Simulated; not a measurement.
# The refractive index n and extinction coefficient k of CaMoO₄

Powellite (CaMoO₄), tetragonal, space group I4₁/a (No. 88), a = 5.224 Å and c = 11.428 Å. The run used PBEsol, from independent transitions between the bands, on a mesh of 6 × 6 × 6 k-points with the bands interpolated in between, with Gaussian lines of 0.17 eV full width. The curves follow from the dielectric function for the field across the optic axis.

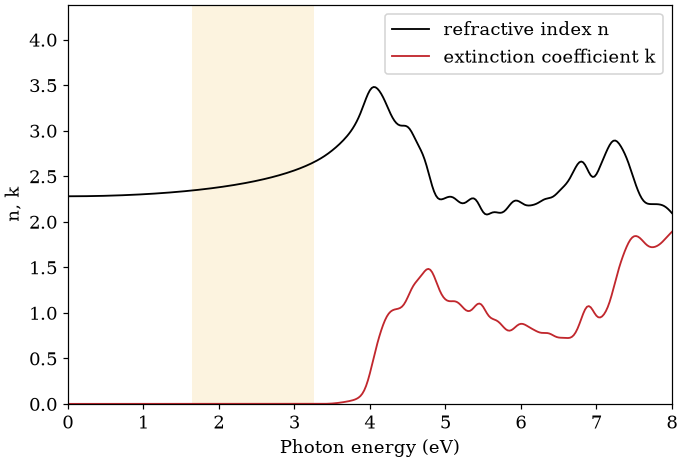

Far below the gap n is 2.28, and at 3 eV it has grown to 2.56. The smallest vertical gap is 3.45 eV. n is largest at 4.0 eV, with 3.48. Visible light is shaded. All of it lies below the calculated gap, so a perfect crystal would be colourless at this level.

Excitons, which would raise the index near the gap, are left out. Local fields are left out too. Since PBEsol tends to underestimate gaps, a measured index is probably lower.

Run time: 53 s on 4 threads of Intel Xeon Platinum 8488C (Sapphire Rapids), shared host (SCF, optical response and bands, PBEsol, CaMoO4, 12 atoms, k-mesh 5×5×5, cutoff 420 eV, dense mesh 6×6×6).
